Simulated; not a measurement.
# SiMeF3 (CH3F3Si): a short trajectory

Aim: follow SiMeF3 (CH3F3Si) for 15 steps with a Langevin thermostat (500 K) and see how far bonds stretch and how energy moves between motion and potential.

Program: an electronic-structure code, Gaussian basis. Level of theory: revPBE/6-31G*. These are calculated values, not measurements.

## Step 1: The relaxed structure

The structure was relaxed beforehand with PBE-D4/def2-SVP.

8 atoms, charge 0, spin multiplicity 1.

Atoms are counted from 1 here; the program's logs count them from 0.

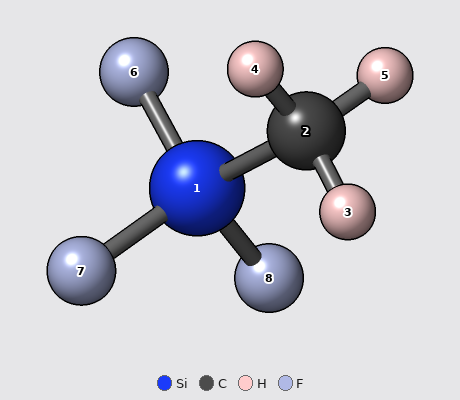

The geometry (silicon blue, carbon dark grey, hydrogen pink, fluorine light blue); atoms are numbered from 1 in the order of the file.

## Step 2: Dynamics

in.yaml reads:

```yaml
crystal:
  periodic: [false, false, false]
  atoms:
    - {symbol: Si, position_ang: [-0.001779, 0.002683, -0.841948]}
    - {symbol: C, position_ang: [0.002134, -0.003203, 1.002474]}
    - {symbol: H, position_ang: [-1.033888, 0.031629, 1.393304]}
    - {symbol: H, position_ang: [0.552609, 0.875452, 1.392665]}
    - {symbol: H, position_ang: [0.490135, -0.920396, 1.387075]}
    - {symbol: F, position_ang: [1.500626, -0.034384, -1.447869]}
    - {symbol: F, position_ang: [-0.721139, 1.326344, -1.438753]}
    - {symbol: F, position_ang: [-0.788699, -1.278125, -1.446948]}
basis:
  gaussian: {orbitals: "6-31G*"}
hamiltonian: {xc: {name: revPBE}}
md: {timestep: 1 fs, n_steps: 15, ensemble: nvt_langevin, temperature: 500, initial_velocities: maxwell_boltzmann, friction: 0.01, seed: 531}
scf: {omitted_lower_state_checks: [starts]}
```

On the command line:

```
> dft run in.yaml --threads 4 --pin off --events-out ev --progress --plain --max-ram 3916MiB
```

The log of the run, shortened:

```text
Functional definition: revPBE
  name "revPBE"
  cite "Zhang & Yang, Phys. Rev. Lett. 80, 890 (1998) doi:10.1103/PhysRevLett.80.890"
  cite "Perdew, Burke & Ernzerhof, Phys. Rev. Lett. 77, 3865 (1996) doi:10.1103/PhysRevLett.77.3865"
[...]
885 factors; their error is unknown
[...]
mean field -17114.11765793 eV, -628.9322235634 hartree, gradient 3.9e-5 eV, S^2 0.000000; 0 other end points of the search recorded, 0 dependent functions left out
[...]
reference -17114.11769789 eV, -628.9322250320 hartree; 25, 25 occupied and 60, 60 virtual orbitals, 885 factors
md step     0: t =     0.00 fs  T =   437.5 K  F+E_penalty+E_count = -17114.11765793 eV  E_kin = 0.452410 eV  (22 SCF iters)
[...]
md step     4: t =     4.00 fs  T =   410.6 K  F+E_penalty+E_count = -17113.92696542 eV  E_kin = 0.424588 eV  (28 SCF iters)
[...]
md step     8: t =     8.00 fs  T =   311.5 K  F+E_penalty+E_count = -17113.78605756 eV  E_kin = 0.322080 eV  (27 SCF iters)
[...]
md step    12: t =    12.00 fs  T =   380.8 K  F+E_penalty+E_count = -17113.84001329 eV  E_kin = 0.393765 eV  (29 SCF iters)
[...]
md step    14: t =    14.00 fs  T =   359.7 K  F+E_penalty+E_count = -17113.79984773 eV  E_kin = 0.371947 eV  (29 SCF iters)
[...]
md step    15: t =    15.00 fs  T =   396.6 K  F+E_penalty+E_count = -17113.81845985 eV  E_kin = 0.410093 eV  (11 SCF iters)
Total energy: -17113.81850040 eV, -628.9212297268 hartree
Atom 0 at    -0.019787    -0.003888    -0.836362 Å, force     0.792916     1.793268     0.073515 eV/Å
Atom 1 at    -0.079225    -0.060474     1.055330 Å, force    -0.286438    -2.430918    -0.340175 eV/Å
Atom 2 at    -1.148897    -0.381314     1.179356 Å, force     0.210734     0.953727     0.602992 eV/Å
Atom 3 at     0.278111     0.810334     1.623666 Å, force    -0.459151     0.076584    -0.126089 eV/Å
Atom 4 at     0.425323    -1.007379     1.484214 Å, force    -0.101782     1.215638    -0.780813 eV/Å
Atom 5 at     1.488099    -0.069618    -1.414949 Å, force     0.089038     0.142191     0.048358 eV/Å
Atom 6 at    -0.688405     1.394840    -1.429873 Å, force     0.413052    -1.187785     0.579198 eV/Å
Atom 7 at    -0.745332    -1.236524    -1.536153 Å, force    -0.658369    -0.562705    -0.056986 eV/Å
Dipole moment:    -0.068864    -0.083878     0.524035 e Å
Checks for a lower state left out: starts
```

Wall time 11 s (4 threads of Arm Neoverse V2, shared host).

## Step 3: The trajectory

Step by step, with energies from the first frame:

```tsv
time (fs)	T (K)	potential (meV)	C2–H5 (Å)
0.0	438	0.0	1.108
1.0	430	25.8	1.130
2.0	436	76.3	1.145
3.0	390	135.2	1.149
4.0	411	190.7	1.140
5.0	328	239.1	1.121
6.0	297	280.8	1.095
7.0	294	317.9	1.070
8.0	311	331.6	1.055
9.0	337	311.6	1.056
10.0	359	274.0	1.077
11.0	370	260.1	1.107
12.0	381	277.6	1.134
13.0	362	306.2	1.154
14.0	360	317.8	1.161
15.0	397	299.2	1.155
```

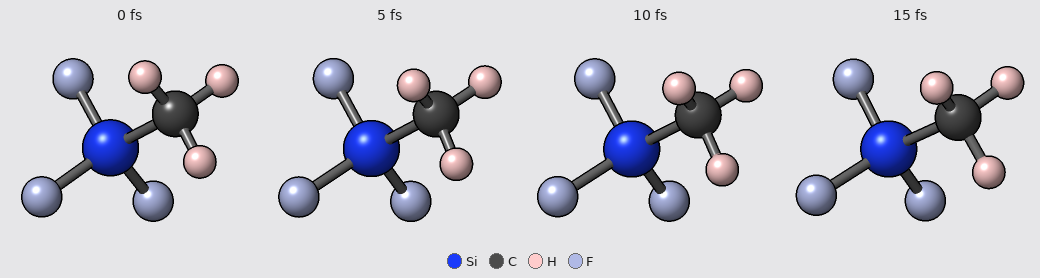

Four frames; sticks are those of the first frame.

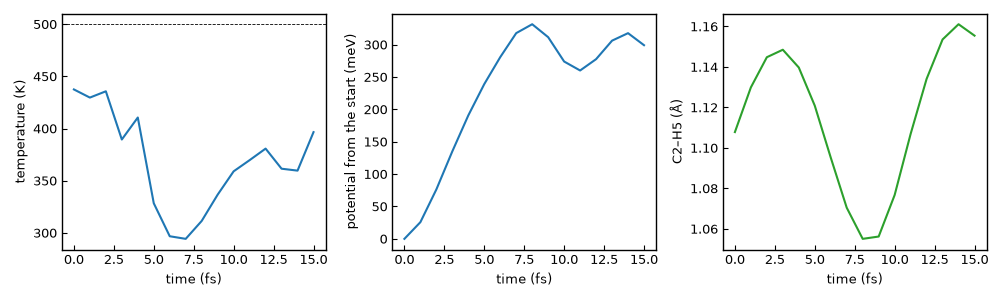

Temperature (the set value dashed), potential energy and the bond that swings most.

Positions (Å) and forces (eV/Å) at 15.0 fs:

```xyz
8

Si   -0.020   -0.004   -0.836    0.793    1.793    0.074
C    -0.079   -0.060    1.055   -0.286   -2.431   -0.340
H    -1.149   -0.381    1.179    0.211    0.954    0.603
H     0.278    0.810    1.624   -0.459    0.077   -0.126
H     0.425   -1.007    1.484   -0.102    1.216   -0.781
F     1.488   -0.070   -1.415    0.089    0.142    0.048
F    -0.688    1.395   -1.430    0.413   -1.188    0.579
F    -0.745   -1.237   -1.536   -0.658   -0.563   -0.057
```

## Step 4: Summary of results

| quantity | value |
| --- | --- |
| length | 15 steps of 1.0 fs |
| temperature, first and last frame | 438, 397 K |
| temperature, second half | mean 359 K, from 311 to 397 K |
| swing of the potential | 332 meV |
| range of C2–H5 | 1.055 to 1.161 Å |

**Reading.** From 438 K at the start the temperature swings between 294 and 438 K: with 8 atoms it has no steady value yet; energy flows between kinetic and potential parts, and any thermostat adds or takes heat. The first value differs from the one set because the log counts other degrees of freedom than the draw of velocities did. C2–H5 swings most, by 0.11 Å; no bond breaks. A run of 15 fs gives no averages.
